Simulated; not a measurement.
# Magnetic order in a calculation of MnPd₃

MnPd₃ in the trigonal space group R3̄m. Collinear spins, LDA. Arrows show the moments; their direction in space is only a way to draw them. Other atoms are drawn small. Thin lines mark a cell that repeats in the calculation.

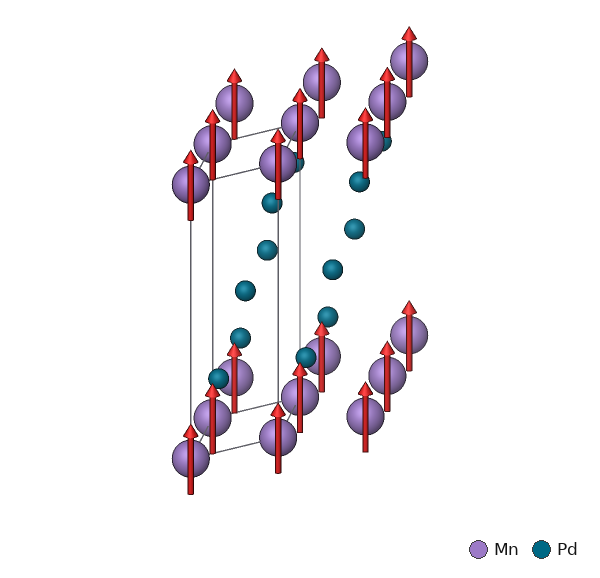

The Mn atoms carry 3.59 μB each, as the program attributes them to the atoms. Weaker moments, up to 0.24 μB on Pd, have no arrow. The cell that ran holds one such atom, so the moments of all Mn atoms are parallel by construction. Whether this order is the lowest in energy takes runs of other orders to tell.

Cost of the run (SCF, LDA, spin-polarised, MnPd3, 4 atoms, k-mesh 18×18×18, cutoff 420 eV): 2.7 min of wall time on 2 threads of Arm Neoverse V2, shared host.
